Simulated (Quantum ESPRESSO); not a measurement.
# Angle-resolved view of monolayer BaBiClO2, part 2 of 11

How far below the vacuum do the levels of monolayer BaBiClO2 lie, and where along the normal do they sit?

Quantum ESPRESSO 7.5; DFT, PBEsol, plane waves, norm-conserving PseudoDojo pseudopotentials, scalar-relativistic (the session's first sound run).

So far. Step 2 (The crystal that the slab is cut from): The run ends at a pressure of -3.40 GPa, with forces up to 0.38 eV/Å.

## Step 3: Relaxation

System of this step: BaBiClO2. The cell holds 5 atoms: 1 Cl, 1 Ba, 2 O and 1 Bi. Its edges and angles: a = 4.097 Å, b = 4.097 Å, c = 19.255 Å, α = 90.0°, β = 90.0°, γ = 90.0°. It derives from BaBiClO2. How the cell was made: sheets cut from a layered crystal; 1 sheet. Regions: L1, 1 atom (1 Cl); L2, 1 atom (1 Ba); L3, 2 atoms (2 O); rest, 1 atom (1 Bi). Vacuum lies along c.

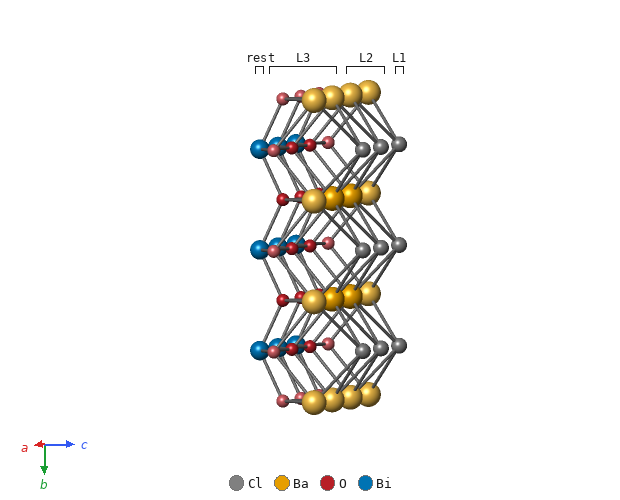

The cell of this step (chlorine grey, barium orange, oxygen red, bismuth blue). 2×2×1 cells are drawn. Some periodic images of atoms are drawn too.

Levels and vacuum steps follow bond lengths, so the atoms are relaxed first. A dipole correction cancels the field between unlike faces. A dispersion term is on.

Input file relax.in:

```
&control
  calculation = 'relax'
  prefix = 'pes'
  outdir = './tmp'
  pseudo_dir = './pp'
  tprnfor = .true.
  nstep = 45
  forc_conv_thr = 0.00117
  tefield = .true.
  dipfield = .true.
/
&system
  ibrav = 0
  nat = 5
  ntyp = 4
  ecutwfc = 84.0
  ecutrho = 336.0
  occupations = 'smearing'
  nbnd = 30
  smearing = 'fd'
  degauss = 0.00147
  vdw_corr = 'dft-d3'
  dftd3_version = 4
  edir = 3
  emaxpos = 0.98
  eopreg = 0.04
  eamp = 0.0
/
&electrons
  conv_thr = 5e-09
  mixing_beta = 0.3
  electron_maxstep = 120
  mixing_mode = 'local-TF'
/
&ions
/
ATOMIC_SPECIES
Cl 35.4500 Cl.upf
Ba 137.3270 Ba.upf
O 15.9990 O.upf
Bi 208.9804 Bi.upf
CELL_PARAMETERS angstrom
 4.096524000 0.000000000 0.000000000
 0.000000000 4.096524000 0.000000000
 0.000000000 0.000000000 19.255403172
ATOMIC_POSITIONS crystal
Cl 0.000000000 0.000000000 0.610498937
Ba 0.500000000 0.500000000 0.525289693
O 0.500000000 0.000000000 0.438804687
O 0.000000000 0.500000000 0.438804687
Bi 0.000000000 0.000000000 0.389501063
K_POINTS automatic
6 6 1 0 0 0
```

Launch:

```sh
$ OMP_NUM_THREADS=1 mpirun -n 8 pw.x -nk 4 -in relax.in > relax.out
```

Log:

```text
[banner, memory and clock lines left out]
Program PWSCF v.7.5 starts

          URL

     Presently no symmetry can be used with electric field

     bravais-lattice index     =            0
     lattice parameter (alat)  =       7.7413  a.u.
     unit-cell volume          =    2180.6212 (a.u.)^3
     number of atoms/cell      =            5
     number of atomic types    =            4
     number of electrons       =        44.00
     number of Kohn-Sham states=           30
     kinetic-energy cutoff     =      84.0000  Ry
     charge density cutoff     =     336.0000  Ry
     scf convergence threshold =      5.0E-09
     mixing beta               =       0.3000
     number of iterations used =            8  local-TF  mixing
     energy convergence thresh.=      1.0E-04
     force convergence thresh. =      1.2E-03
     Exchange-correlation= PBESOL
                           (   1   4  10   8   0   0   0)
     nstep                     =           45

     celldm(1)=   7.741308  celldm(2)=   0.000000  celldm(3)=   0.000000
     celldm(4)=   0.000000  celldm(5)=   0.000000  celldm(6)=   0.000000

     crystal axes: (cart. coord. in units of alat)
               a(1) = (   1.000000   0.000000   0.000000 )
               a(2) = (   0.000000   1.000000   0.000000 )
               a(3) = (   0.000000   0.000000   4.700425 )

     reciprocal axes: (cart. coord. in units 2 pi/alat)
               b(1) = (  1.000000  0.000000  0.000000 )
               b(2) = (  0.000000  1.000000  0.000000 )
               b(3) = (  0.000000  0.000000  0.212747 )

     PseudoPot. # 1 for Cl read from file:
     ./pp/Cl.upf
     Pseudo is Norm-conserving + core correction, Zval =  7.0
     Generated using ONCVPSP code by D. R. Hamann
     Using radial grid of 1028 points,  6 beta functions with:
                l(1) =   0
                l(2) =   0
                l(3) =   1
                l(4) =   1
                l(5) =   2
                l(6) =   2

     PseudoPot. # 2 for Ba read from file:
     ./pp/Ba.upf
     Pseudo is Norm-conserving + core correction, Zval = 10.0
     Generated using ONCVPSP code by D. R. Hamann
     Using radial grid of 1936 points,  6 beta functions with:
                l(1) =   0
                l(2) =   0
                l(3) =   1
                l(4) =   1
                l(5) =   2
                l(6) =   2

     PseudoPot. # 3 for O  read from file:
     ./pp/O.upf
     Pseudo is Norm-conserving + core correction, Zval =  6.0
     Generated using ONCVPSP code by D. R. Hamann
     Using radial grid of  936 points,  5 beta functions with:
                l(1) =   0
                l(2) =   0
                l(3) =   1
                l(4) =   1
                l(5) =   2

     PseudoPot. # 4 for Bi read from file:
     ./pp/Bi.upf
     Pseudo is Norm-conserving + core correction, Zval = 15.0
     Generated using ONCVPSP code by D. R. Hamann
     Using radial grid of 1472 points,  6 beta functions with:
                l(1) =   0
                l(2) =   0
                l(3) =   1
                l(4) =   1
                l(5) =   2
                l(6) =   2

     atomic species   valence    mass     pseudopotential
     Cl                7.00    35.45000     Cl( 1.00)
     Ba               10.00   137.32700     Ba( 1.00)
     O                 6.00    15.99900     O ( 1.00)
     Bi               15.00   208.98040     Bi( 1.00)

     No symmetry found

   Cartesian axes

     site n.     atom                  positions (alat units)
         1        Cl     tau(   1) = (   0.0000000   0.0000000   2.8696044  )
         2        Ba     tau(   2) = (   0.5000000   0.5000000   2.4690847  )
         3        O      tau(   3) = (   0.5000000   0.0000000   2.0625685  )
         4        O      tau(   4) = (   0.0000000   0.5000000   2.0625685  )
         5        Bi     tau(   5) = (   0.0000000   0.0000000   1.8308205  )

     DFT-D3 Dispersion Correction (3-body terms):
       Reference C6 values for interpolation:

         atom   Coordination number   C6
         O          0.000            31.01
         O          0.993            25.63
         O          1.989            20.74
         Cl         0.000           184.69
         Cl         0.997           180.80
         Ba         0.000         11453.98
         Ba         0.980          8343.57
         Ba         1.847          1433.10
         Bi         0.000          1235.06
         Bi         0.982          1188.09
         Bi         1.966          1132.10
         Bi         2.950          1067.76

       Values used:

         atom   Coordination number  R0_AB[au]  C6      C8
         Cl         3.384            2.933    180.80   7543.49
         Ba        14.062            4.896   1433.10 443516.35
         O          3.845            2.345     20.74    418.58
         O          3.845            2.345     20.74    418.58
         Bi         7.343            3.890   1067.76 147315.96

         Molecular C6 ( Ry / a.u.^6 ) =      8448.24

     number of k points=    20  Fermi-Dirac smearing, width (Ry)=  0.0015
                       cart. coord. in units 2pi/alat
        k(    1) = (   0.0000000   0.0000000   0.0000000), wk =   0.0555556
        k(    2) = (   0.0000000   0.1666667   0.0000000), wk =   0.1111111
        k(    3) = (   0.0000000   0.3333333   0.0000000), wk =   0.1111111
        k(    4) = (   0.0000000  -0.5000000   0.0000000), wk =   0.0555556
        k(    5) = (   0.1666667   0.0000000   0.0000000), wk =   0.1111111
        k(    6) = (   0.1666667   0.1666667   0.0000000), wk =   0.1111111
        k(    7) = (   0.1666667   0.3333333   0.0000000), wk =   0.1111111
        k(    8) = (   0.1666667  -0.5000000   0.0000000), wk =   0.1111111
        k(    9) = (   0.1666667  -0.3333333   0.0000000), wk =   0.1111111
        k(   10) = (   0.1666667  -0.1666667   0.0000000), wk =   0.1111111
        k(   11) = (   0.3333333   0.0000000   0.0000000), wk =   0.1111111
        k(   12) = (   0.3333333   0.1666667   0.0000000), wk =   0.1111111
        k(   13) = (   0.3333333   0.3333333   0.0000000), wk =   0.1111111
        k(   14) = (   0.3333333  -0.5000000   0.0000000), wk =   0.1111111
        k(   15) = (   0.3333333  -0.3333333   0.0000000), wk =   0.1111111
        k(   16) = (   0.3333333  -0.1666667   0.0000000), wk =   0.1111111
        k(   17) = (  -0.5000000   0.0000000   0.0000000), wk =   0.0555556
        k(   18) = (  -0.5000000   0.1666667   0.0000000), wk =   0.1111111
        k(   19) = (  -0.5000000   0.3333333   0.0000000), wk =   0.1111111
[...]
k = 0.1667-0.3333 0.0000 ( 28327 PWs)   bands (ev):

[...]
k = 0.1667-0.1667 0.0000 ( 28350 PWs)   bands (ev):

[...]
k = 0.3333 0.0000 0.0000 ( 28366 PWs)   bands (ev):

[...]
k = 0.3333 0.1667 0.0000 ( 28327 PWs)   bands (ev):

[...]
k = 0.3333 0.3333 0.0000 ( 28324 PWs)   bands (ev):

[...]
3.4950   4.9199   5.1634   5.7549   6.3368   6.4870

          k = 0.3333-0.5000 0.0000 ( 28322 PWs)   bands (ev):

[...]
3.8690   5.3226   5.4562   5.7570   6.2519   6.6787

          k = 0.3333-0.3333 0.0000 ( 28324 PWs)   bands (ev):

[...]
3.4950   4.9199   5.1634   5.7549   6.3368   6.4870

          k = 0.3333-0.1667 0.0000 ( 28327 PWs)   bands (ev):

[...]
4.1078   4.5496   4.7211   5.3399   5.5551   5.9111

          k =-0.5000 0.0000 0.0000 ( 28362 PWs)   bands (ev):

[...]
4.3631   4.9061   5.1244   5.2540   5.3539   6.2129

          k =-0.5000 0.1667 0.0000 ( 28358 PWs)   bands (ev):

[...]
-14.8379 -11.5303 -11.4442 -11.2931 -10.4435  -4.6455  -3.7202  -3.5324
    -3.3219  -2.9867  -2.5295  -2.4131  -1.7259  -1.5815   2.4499   2.7941
     4.2845   4.6784   5.1583   5.4155   5.5567   6.2775

          k =-0.5000 0.3333 0.0000 ( 28322 PWs)   bands (ev):

   -26.1910 -23.1201 -23.1166 -23.0546 -22.9591 -22.8935 -17.3823 -17.2760
   -14.6952 -11.7054 -11.6743 -11.4190 -11.2769  -4.1491  -3.5962  -3.1702
    -3.1027  -2.8441  -2.8263  -2.3268  -2.0511  -1.2237   2.7151   3.1030
     3.8690   5.3226   5.4562   5.7570   6.2519   6.6787

          k =-0.5000-0.5000 0.0000 ( 28280 PWs)   bands (ev):

   -26.1767 -23.1203 -23.1203 -23.0518 -22.9358 -22.8964 -17.2873 -17.2873
   -14.6177 -11.7560 -11.7560 -11.6990 -11.5104  -3.5034  -3.4155  -3.4155
    -3.2147  -2.8848  -2.8848  -2.4526  -1.9994  -1.0198   2.8705   2.8705
     4.3829   5.4663   5.6940   5.9273   6.6504   6.6504

     the Fermi energy is    -0.4222 ev

!    total energy              =    -319.11403071 Ry
     estimated scf accuracy    <          5.8E-10 Ry
     smearing contrib. (-TS)   =      -0.00000000 Ry
     internal energy E=F+TS    =    -319.11403071 Ry

     The total energy is F=E-TS. E is the sum of the following terms:
     one-electron contribution =   -1412.93849459 Ry
     hartree contribution      =     718.31918979 Ry
     xc contribution           =     -81.70653126 Ry
     ewald contribution        =     457.26138954 Ry
     DFT-D3 Dispersion         =      -0.05046151 Ry
     electric field correction =       0.00087731 Ry

     convergence has been achieved in  14 iterations

     Forces acting on atoms (cartesian axes, Ry/au):

     atom    1 type  1   force =     0.00000001   -0.00000003    0.00040804
     atom    2 type  2   force =    -0.00000001    0.00000002   -0.01820760
     atom    3 type  3   force =    -0.00000001    0.00000001    0.00593796
     atom    4 type  3   force =    -0.00000001   -0.00000003    0.00593785
     atom    5 type  4   force =     0.00000002    0.00000003    0.00592375

     Total force =     0.020912     Total SCF correction =     0.000046
     Energy error            =      2.2E-03 Ry
     Gradient error          =      1.8E-02 Ry/Bohr

     number of scf cycles    =   8
     number of bfgs steps    =   7

     energy             old  =    -319.1118519127 Ry
     energy             new  =    -319.1140307111 Ry

     CASE: energy            _new < energy            _old

     new trust radius        =       0.0591457575 bohr
     new conv_thr            =       0.0000000008 Ry

ATOMIC_POSITIONS (crystal)
Cl              -0.0000000235       -0.0000000295        0.5912501822
Ba               0.5000000243        0.5000000093        0.5319710163
O                0.4999999964       -0.0000000006        0.4412961459
O                0.0000000191        0.5000000259        0.4412961592
Bi              -0.0000000163       -0.0000000052        0.3970855635

     XML data file
     NEW-OLD atomic charge density approx. for the potential

     negative rho (up, down):  1.196E-05 0.000E+00

     Adding external electric field

     Computed dipole along edir(3) :
        Dipole               -0.3905 Ry au,         -0.9925 Debye
        Dipole field         -0.0023 Ry au,

        Potential amp.        0.1572 Ry
        Total length         34.9319 bohr

     per-process dynamical memory:   145.3 Mb

     Self-consistent Calculation

     iteration #  1     ecut=    84.00 Ry     beta= 0.30
     Davidson diagonalization with overlap
     ethr =  1.00E-06,  avg # of iterations =  7.1

     negative rho (up, down):  1.391E-06 0.000E+00

     Adding external electric field

     Computed dipole along edir(3) :
        Dipole               -0.3905 Ry au,         -0.9925 Debye
        Dipole field         -0.0023 Ry au,

        Potential amp.        0.1572 Ry
        Total length         34.9319 bohr

     total energy              =    -319.11472365 Ry
     estimated scf accuracy    <       0.00067486 Ry

     iteration #  2     ecut=    84.00 Ry     beta= 0.30
     Davidson diagonalization with overlap
     ethr =  1.53E-06,  avg # of iterations =  1.1

     Adding external electric field

     Computed dipole along edir(3) :
        Dipole               -0.3906 Ry au,         -0.9928 Debye
        Dipole field         -0.0023 Ry au,

        Potential amp.        0.1573 Ry
        Total length         34.9319 bohr

     total energy              =    -319.11456977 Ry
     estimated scf accuracy    <       0.00042702 Ry

     iteration #  3     ecut=    84.00 Ry     beta= 0.30
     Davidson diagonalization with overlap
     ethr =  9.70E-07,  avg # of iterations =  5.1

     Adding external electric field

     Computed dipole along edir(3) :
        Dipole               -0.3911 Ry au,         -0.9941 Debye
        Dipole field         -0.0023 Ry au,

        Potential amp.        0.1575 Ry
        Total length         34.9319 bohr

     total energy              =    -319.11462035 Ry
     estimated scf accuracy    <       0.00007078 Ry

     iteration #  4     ecut=    84.00 Ry     beta= 0.30
     Davidson diagonalization with overlap
     ethr =  1.61E-07,  avg # of iterations =  1.4

     Adding external electric field

     Computed dipole along edir(3) :
        Dipole               -0.3921 Ry au,         -0.9965 Debye
        Dipole field         -0.0023 Ry au,

        Potential amp.        0.1579 Ry
        Total length         34.9319 bohr

     total energy              =    -319.11461498 Ry
     estimated scf accuracy    <       0.00004565 Ry

     iteration #  5     ecut=    84.00 Ry     beta= 0.30
     Davidson diagonalization with overlap
     ethr =  1.04E-07,  avg # of iterations =  3.0

     Adding external electric field

     Computed dipole along edir(3) :
        Dipole               -0.3943 Ry au,         -1.0022 Debye
        Dipole field         -0.0023 Ry au,

        Potential amp.        0.1587 Ry
        Total length         34.9319 bohr

     total energy              =    -319.11461187 Ry
     estimated scf accuracy    <       0.00002230 Ry

     iteration #  6     ecut=    84.00 Ry     beta= 0.30
     Davidson diagonalization with overlap
     ethr =  5.07E-08,  avg # of iterations =  1.8

     negative rho (up, down):  4.406E-08 0.000E+00

     Adding external electric field

     Computed dipole along edir(3) :
        Dipole               -0.3959 Ry au,         -1.0064 Debye
        Dipole field         -0.0023 Ry au,

        Potential amp.        0.1594 Ry
        Total length         34.9319 bohr

     total energy              =    -319.11461228 Ry
     estimated scf accuracy    <       0.00000702 Ry

     iteration #  7     ecut=    84.00 Ry     beta= 0.30
     Davidson diagonalization with overlap
     eth
```

It took 13 min on 8 MPI ranks of Arm Neoverse V1, shared host.

Relaxation path:

```csv
step,energy less that of the first step (eV),largest force (eV/Å)
1,0.0000,1.4525
2,-0.1121,0.9849
3,-0.1879,0.8217
4,-0.2324,0.6192
5,-0.2525,0.4909
6,-0.2746,0.4719
7,-0.3048,0.4931
8,-0.3344,0.4681
9,-0.3423,0.3159
10,-0.3471,0.2155
11,-0.3492,0.1166
12,-0.3497,0.0339
13,-0.3498,0.0069
```

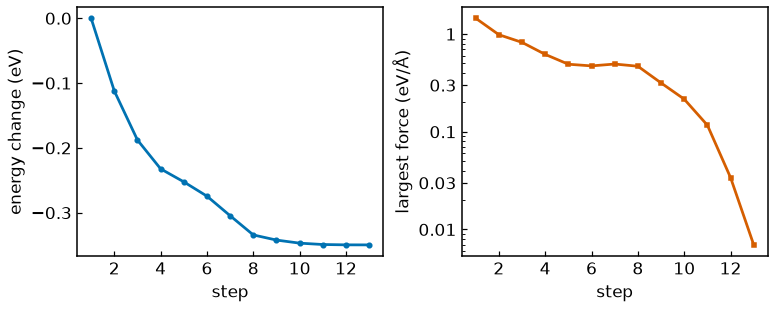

Energy and largest force along the relaxation.

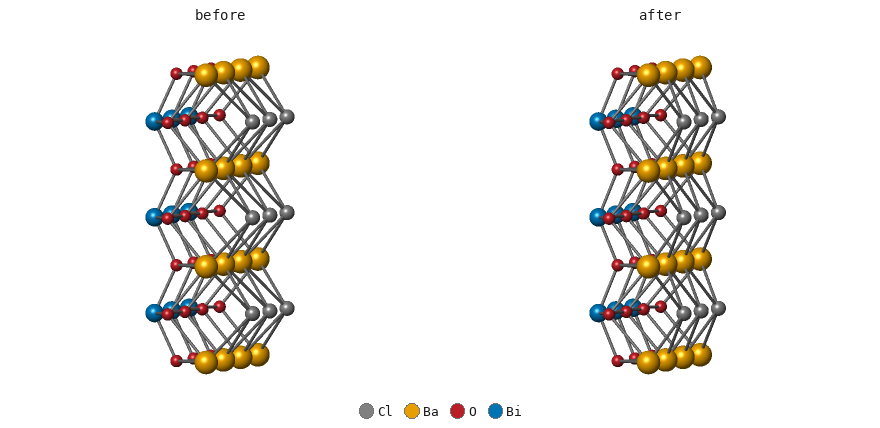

Before and after, at one scale.

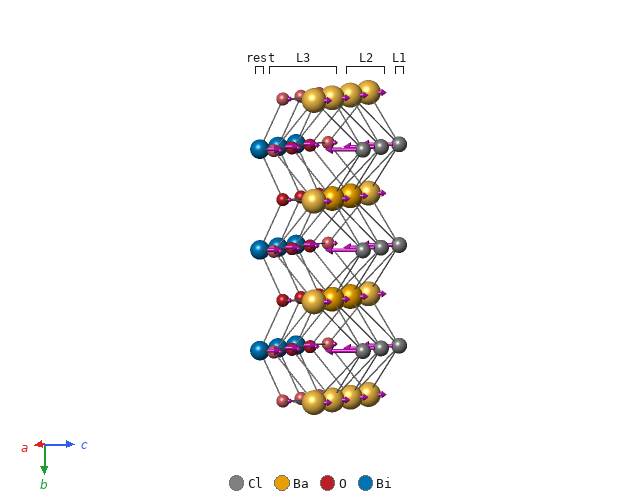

Displacements in the relaxation, exaggerated; the longest in the cell stands for 0.37 Å. 2×2×1 cells are drawn. Some periodic images of atoms are drawn too.

The atoms that moved most (Å):

```csv
atom,dx,dy,dz,length
Cl1,0.000,0.000,-0.375,0.375
Bi5,0.000,0.000,0.170,0.170
Ba2,0.000,0.000,0.099,0.099
O4,0.000,0.000,0.053,0.053
O3,0.000,0.000,0.053,0.053
```

The relaxed structure:

```cif
data_structure
_symmetry_space_group_name_H-M 'P 1'
_symmetry_Int_Tables_number 1
_cell_length_a 4.0965
_cell_length_b 4.0965
_cell_length_c 19.2554
_cell_angle_alpha 90.000
_cell_angle_beta 90.000
_cell_angle_gamma 90.000
_cell_volume 323.13
loop_
_atom_site_label
_atom_site_type_symbol
_atom_site_fract_x
_atom_site_fract_y
_atom_site_fract_z
_atom_site_occupancy
Cl1 Cl 0.00000 0.00000 0.59104 1
Ba2 Ba 0.50000 0.50000 0.53042 1
O3 O 0.50000 0.00000 0.44155 1
O4 O 0.00000 0.50000 0.44155 1
Bi5 Bi 0.00000 0.00000 0.39833 1
```

Numbers from this step:

```
free energy       : -4341.7829 eV
Fermi energy      : -0.5702 eV
gap on the k-mesh : 1.202 eV
```

The relaxation ends 70 meV an atom lower, with a largest force of 0.0069 eV/Å.

[end of part 2 of 11]

[Logs are printed without paths, hosts, clocks, repeated set-up lines and the standing remarks that a program may print on its own settings, such as how far it seeks lower states.]

[Hosts, paths, dates, database ids (printed as entryN), source tags and the programs' standing remarks are cut or masked in the printed files.]

[Maps of the electrostatic potential energy from the unnamed code leave out the sawtooth potential of an applied field or a dipole correction, so their vacuum need not be flat; work functions include it.]
